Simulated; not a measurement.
**The first electron to leave Eu**

Eu stands in [Xe] 4f7 6s2. From which sub-shell is an electron easiest to take? Each removal is a run of its own. The parent's configuration is the lowest that an earlier search found at this level.

The numbers are computed with a radial shooting solver on a logarithmic mesh, Libxc functionals (scalar-relativistic Kohn-Sham, PBEsol, spin-polarised, spherical densities, finite nucleus; open shells are filled with parallel spins first), except any that are marked as measured or tabulated.

5 further runs of the same task are left out: 1 that didn't finish, 4 set aside as unsound or not needed.

**Measured values to compare with.**

From NIST: ionisation energy of Eu 5.67038 eV.

The runs below are set against these values where they give the same quantity.

### Step 1. Starting point

```
element            : europium (Z = 63)
charge             : 0
electrons          : 63
configuration      : [Xe] 4f7 6s2
nuclear rms radius : 5.1115 fm
```

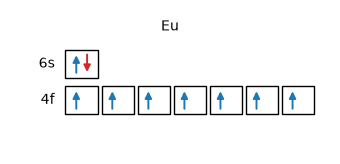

Outer shells as boxes.

In the logs a row gives level, spin channel, occupation and eigenvalue; Etot, Ekin, Encl (electron-nucleus), Eh (Hartree) and Exc are energies, all in hartree; err is the last residual, it the number of iterations.

### Step 2. The parent, Eu

Settings of this run:

```text
Z 63
configuration [Xe] 4f7 6s2
relativity scalar-relativistic
functional pbe_sol,pbe_sol
spin polarised
nucleus finite rms 5.1115 fm
c 137.035999084
```

Standard output:

```text
1s      1   1.0000       -1776.50238912
2s      1   1.0000        -291.70651445
2p      1   3.0000        -259.95664425
3s      1   1.0000         -64.18225459
3p      1   3.0000         -54.29883664
3d      1   5.0000         -41.06111265
4s      1   1.0000         -12.78530229
4p      1   3.0000          -9.53429271
4d      1   5.0000          -5.00424100
4f      1   7.0000          -0.15181897
5s      1   1.0000          -1.68003600
5p      1   3.0000          -0.90306251
6s      1   1.0000          -0.13740523
1s      2   1.0000       -1776.50235112
2s      2   1.0000        -291.70451903
2p      2   3.0000        -259.95525995
3s      2   1.0000         -64.09676812
3p      2   3.0000         -54.21385468
3d      2   5.0000         -40.99551698
4s      2   1.0000         -12.58209958
4p      2   3.0000          -9.33162546
4d      2   5.0000          -4.80258361
4f      2   0.0000           0.00026419
5s      2   1.0000          -1.56513732
5p      2   3.0000          -0.81779477
6s      2   1.0000          -0.12780722
Etot -10839.843164695072
Ekin 11610.544821401
Encl -26426.08484657101
Eh 4214.286457128028
Exc -238.58959665308794
err 1.5288077189274528e-09
it 15
```

Highest occupied level: 6s down at -3.478 eV.

Radial moments (bohr):

```tsv
level	occupation	energy (eV)	<r>	outermost maximum (interpolated)	90 % within	nodes
4d down	5	-130.68	0.6554	0.573	0.986	1
5s up	1	-45.716	1.373	1.23	1.98	4
5s down	1	-42.590	1.398	1.24	2.02	4
5p up	3	-24.574	1.617	1.40	2.38	3
5p down	3	-22.253	1.661	1.42	2.45	3
4f up	7	-4.131	0.9524	0.593	1.66	0
6s up	1	-3.739	4.196	3.57	6.20	5
6s down	1	-3.478	4.354	3.71	6.43	5
```

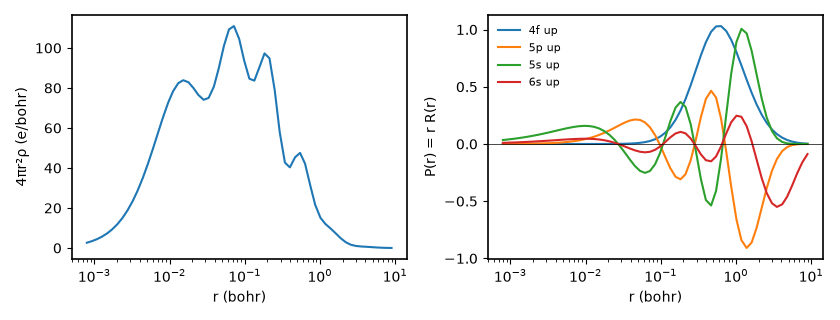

Left: shells in the radial density. Right: radial functions of the outer levels.

### Step 3. Remove 6s: [Xe] 4f7 6s1

Settings, as their differences from step 2:

```diff
@@ -1,3 +1,3 @@
 Z 63
-configuration [Xe] 4f7 6s2
+configuration [Xe] 4f7 6s1
 relativity scalar-relativistic
```

Standard output:

```text
1s      1   1.0000       -1776.73138632
2s      1   1.0000        -291.93488758
2p      1   3.0000        -260.18505790
3s      1   1.0000         -64.41009917
3p      1   3.0000         -54.52668990
3d      1   5.0000         -41.28900500
4s      1   1.0000         -13.01332747
4p      1   3.0000          -9.76238802
4d      1   5.0000          -5.23245724
4f      1   7.0000          -0.38013882
5s      1   1.0000          -1.90900389
5p      1   3.0000          -1.13200916
6s      1   1.0000          -0.32917679
1s      2   1.0000       -1776.73102460
2s      2   1.0000        -291.93268175
2p      2   3.0000        -260.18348382
3s      2   1.0000         -64.32425245
3p      2   3.0000         -54.44134936
3d      2   5.0000         -41.22309031
4s      2   1.0000         -12.80938402
4p      2   3.0000          -9.55891263
4d      2   5.0000          -5.02981652
4f      2   0.0000          -0.20458834
5s      2   1.0000          -1.79155977
5p      2   3.0000          -1.04165206
6s      2   0.0000          -0.27787560
Etot -10839.637896684262
Ekin 11610.345272641873
Encl -26411.603670903925
Eh 4200.08443763272
Exc -238.46393605493077
err 7.159110947761814e-09
it 15
```

E − E(parent) = 5.586 eV.

### Step 4. Remove 4f: [Xe] 4f6 6s2

Settings, as their differences from step 3:

```diff
@@ -1,3 +1,3 @@
 Z 63
-configuration [Xe] 4f7 6s1
+configuration [Xe] 4f6 6s2
 relativity scalar-relativistic
```

Standard output:

```text
1s      1   1.0000       -1777.06540312
2s      1   1.0000        -292.29250823
2p      1   3.0000        -260.53940227
3s      1   1.0000         -64.79576931
3p      1   3.0000         -54.91169703
3d      1   5.0000         -41.67187193
4s      1   1.0000         -13.37776660
4p      1   3.0000         -10.12073238
4d      1   5.0000          -5.58035731
4f      1   6.0000          -0.68514946
5s      1   1.0000          -2.12823489
5p      1   3.0000          -1.31849848
6s      1   1.0000          -0.37590714
1s      2   1.0000       -1777.06537406
2s      2   1.0000        -292.29055698
2p      2   3.0000        -260.53804290
3s      2   1.0000         -64.71533624
3p      2   3.0000         -54.83174801
3d      2   5.0000         -41.61012810
4s      2   1.0000         -13.18915749
4p      2   3.0000          -9.93312975
4d      2   5.0000          -5.39454337
4f      2   0.0000          -0.52023171
5s      2   1.0000          -2.02937409
5p      2   3.0000          -1.24549774
6s      2   1.0000          -0.36593192
Etot -10839.43446912231
Ekin 11610.328221574586
Encl -26391.102713369575
Eh 4179.237180000679
Exc -237.89715732799897
err 5.41190611455694e-09
it 14
```

E − E(parent) = 11.121 eV.

### Step 5. Remove 5p: [Kr] 4d10 4f7 5s2 5p5 6s2

Settings, as their differences from step 4:

```diff
@@ -1,3 +1,3 @@
 Z 63
-configuration [Xe] 4f6 6s2
+configuration [Kr] 4d10 4f7 5s2 5p5 6s2
 relativity scalar-relativistic
```

Standard output:

```text
1s      1   1.0000       -1776.93757151
2s      1   1.0000        -292.13124529
2p      1   3.0000        -260.38312081
3s      1   1.0000         -64.59766731
3p      1   3.0000         -54.71461100
3d      1   5.0000         -41.47745172
4s      1   1.0000         -13.20418387
4p      1   3.0000          -9.95426125
4d      1   5.0000          -5.42591744
4f      1   7.0000          -0.56981032
5s      1   1.0000          -2.09713799
5p      1   3.0000          -1.30245488
6s      1   1.0000          -0.37702234
1s      2   1.0000       -1776.93506474
2s      2   1.0000        -292.12788280
2p      2   3.0000        -260.37962772
3s      2   1.0000         -64.50864578
3p      2   3.0000         -54.62584910
3d      2   5.0000         -41.40853222
4s      2   1.0000         -12.99328288
4p      2   3.0000          -9.74371734
4d      2   5.0000          -5.21508612
4f      2   0.0000          -0.37599004
5s      2   1.0000          -1.94661834
5p      2   2.0000          -1.18065038
6s      2   1.0000          -0.35968670
Etot -10838.849149416532
Ekin 11609.568090295277
Encl -26398.821972157195
Eh 4188.665398858477
Exc -238.2606664130904
err 9.14595124484482e-09
it 14
```

E − E(parent) = 27.049 eV.

### Step 6. Remove 5s: [Kr] 4d10 4f7 5s1 5p6 6s2

Settings of this run:

```text
Z 63
configuration [Kr] 4d10 4f7 5s1 5p6 6s2
relativity scalar-relativistic
functional pbe_sol,pbe_sol
spin polarised
nucleus finite rms 5.1115 fm
c 137.035999084
```

Standard output:

```text
1s      1   1.0000       -1776.98086700
2s      1   1.0000        -292.17157916
2p      1   3.0000        -260.42297529
3s      1   1.0000         -64.63595079
3p      1   3.0000         -54.75279940
3d      1   5.0000         -41.51583563
4s      1   1.0000         -13.24491092
4p      1   3.0000          -9.99538290
4d      1   5.0000          -5.46732375
4f      1   7.0000          -0.60665395
5s      1   1.0000          -2.12436770
5p      1   3.0000          -1.32265394
6s      1   1.0000          -0.37805624
1s      2   1.0000       -1776.97688589
2s      2   1.0000        -292.16711849
2p      2   3.0000        -260.41909022
3s      2   1.0000         -64.54494073
3p      2   3.0000         -54.66224034
3d      2   5.0000         -41.44540910
4s      2   1.0000         -13.03011115
4p      2   3.0000          -9.78036720
4d      2   5.0000          -5.25057665
4f      2   0.0000          -0.40546086
5s      2   0.0000          -1.96762113
5p      2   3.0000          -1.20063298
6s      2   1.0000          -0.36257673
Etot -10838.082896229089
Ekin 11608.583313097748
Encl -26394.909896641242
Eh 4186.47240734964
Exc -238.22872003523418
err 1.159086244389923e-08
it 14
```

E − E(parent) = 47.899 eV.

### Step 7. Ion rearranged (move 6s to 6p after a removal): [Xe] 4f7 6p1

Settings of this run:

```text
Z 63
configuration [Xe] 4f7 6p1
relativity scalar-relativistic
functional pbe_sol,pbe_sol
spin polarised
nucleus finite rms 5.1115 fm
c 137.035999084
```

Standard output:

```text
1s      1   1.0000       -1776.77691998
2s      1   1.0000        -291.97984974
2p      1   3.0000        -260.23009048
3s      1   1.0000         -64.45438504
3p      1   3.0000         -54.57099642
3d      1   5.0000         -41.33338140
4s      1   1.0000         -13.05824736
4p      1   3.0000          -9.80743566
4d      1   5.0000          -5.27770063
4f      1   7.0000          -0.42546648
5s      1   1.0000          -1.95634318
5p      1   3.0000          -1.17757115
6p      1   1.0000          -0.23177440
1s      2   1.0000       -1776.77672380
2s      2   1.0000        -291.97776750
2p      2   3.0000        -260.22856210
3s      2   1.0000         -64.36849685
3p      2   3.0000         -54.48559477
3d      2   5.0000         -41.26743595
4s      2   1.0000         -12.85407384
4p      2   3.0000          -9.60376079
4d      2   5.0000          -5.07493061
4f      2   0.0000          -0.25028180
5s      2   1.0000          -1.83945865
5p      2   3.0000          -1.08923787
6p      2   0.0000          -0.18350339
Etot -10839.516778126628
Ekin 11610.20128455721
Encl -26408.585322691448
Eh 4197.295439668076
Exc -238.4281796604659
err 1.1556300460852894e-08
it 16
```

E − E(parent) = 8.881 eV.

### Step 8. Ion rearranged (move 6s to 5d after a removal): [Xe] 4f7 5d1

Settings, as their differences from step 7:

```diff
@@ -1,3 +1,3 @@
 Z 63
-configuration [Xe] 4f7 6p1
+configuration [Xe] 4f7 5d1
 relativity scalar-relativistic
```

Standard output:

```text
1s      1   1.0000       -1776.66596873
2s      1   1.0000        -291.86756734
2p      1   3.0000        -260.11765659
3s      1   1.0000         -64.34468555
3p      1   3.0000         -54.46125906
3d      1   5.0000         -41.22329875
4s      1   1.0000         -12.94673343
4p      1   3.0000          -9.69531912
4d      1   5.0000          -5.16451163
4f      1   7.0000          -0.31229472
5s      1   1.0000          -1.83959628
5p      1   3.0000          -1.06810359
5d      1   1.0000          -0.23376005
1s      2   1.0000       -1776.66607233
2s      2   1.0000        -291.86483136
2p      2   3.0000        -260.11572736
3s      2   1.0000         -64.25912817
3p      2   3.0000         -54.37617445
3d      2   5.0000         -41.15732283
4s      2   1.0000         -12.74320387
4p      2   3.0000          -9.49236988
4d      2   5.0000          -4.96243362
4f      2   0.0000          -0.13608129
5s      2   1.0000          -1.71610292
5p      2   3.0000          -0.96946017
5d      2   0.0000          -0.17922313
Etot -10839.584203578925
Ekin 11610.243718658468
Encl -26415.514076556112
Eh 4204.243511346243
Exc -238.55735702752463
err 7.657597116314715e-09
it 15
```

E − E(parent) = 7.047 eV.

### Step 9. Ion rearranged (move 6s to 4f after a removal): [Xe] 4f8

Settings, as their differences from step 8:

```diff
@@ -1,3 +1,3 @@
 Z 63
-configuration [Xe] 4f7 5d1
+configuration [Xe] 4f8
 relativity scalar-relativistic
```

Standard output:

```text
1s      1   1.0000       -1776.56231328
2s      1   1.0000        -291.75299508
2p      1   3.0000        -260.00494381
3s      1   1.0000         -64.20533065
3p      1   3.0000         -54.32230355
3d      1   5.0000         -41.08766593
4s      1   1.0000         -12.80349408
4p      1   3.0000          -9.55512906
4d      1   5.0000          -5.02979794
4f      1   7.0000          -0.20412979
5s      1   1.0000          -1.77417490
5p      1   3.0000          -1.01705495
1s      2   1.0000       -1776.56231835
2s      2   1.0000        -291.75138060
2p      2   3.0000        -260.00383596
3s      2   1.0000         -64.13394545
3p      2   3.0000         -54.25133917
3d      2   5.0000         -41.03290968
4s      2   1.0000         -12.63298958
4p      2   3.0000          -9.38489323
4d      2   5.0000          -4.86006876
4f      2   1.0000          -0.06802394
5s      2   1.0000          -1.67424074
5p      2   3.0000          -0.94241576
Etot -10839.456127854115
Ekin 11610.03928201487
Encl -26421.909121264132
Eh 4211.0509767410385
Exc -238.6372653458918
err 6.376659149187776e-10
it 29
```

E − E(parent) = 10.532 eV.

### Step 10. What came out

```tsv
case	final configuration	Δ-SCF (eV)	−ε of the level emptied (eV)
remove 6s	[Xe] 4f7 6s1	5.586	3.478
ion rearranged (move 6s to 5d after a removal)	[Xe] 4f7 5d1	7.047	-
ion rearranged (move 6s to 6p after a removal)	[Xe] 4f7 6p1	8.881	-
ion rearranged (move 6s to 4f after a removal)	[Xe] 4f8	10.532	-
remove 4f	[Xe] 4f6 6s2	11.121	4.131
remove 5p	[Kr] 4d10 4f7 5s2 5p5 6s2	27.049	22.253
remove 5s	[Kr] 4d10 4f7 5s1 5p6 6s2	47.899	42.590
```

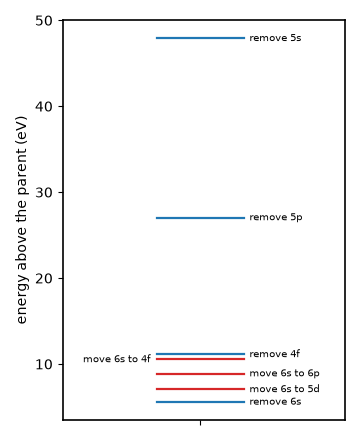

Cost of each removal (blue) and rearrangement (red).

In words: The 6s electron leaves first, at 5.586 eV; the next cheapest, 4f, costs 11.121 eV. 6s is also the highest occupied level of the parent. NIST lists 5.670 eV (measured), between the same two configurations. Open shells are spherical and high-spin; term and fine-structure splittings are not resolved. Spin-orbit splitting is averaged out at the scalar-relativistic level.

Run times: 8 timed runs behind this took 0.23 to 2.9 s of wall time each (median 0.25 s), on one thread (processor not recorded).
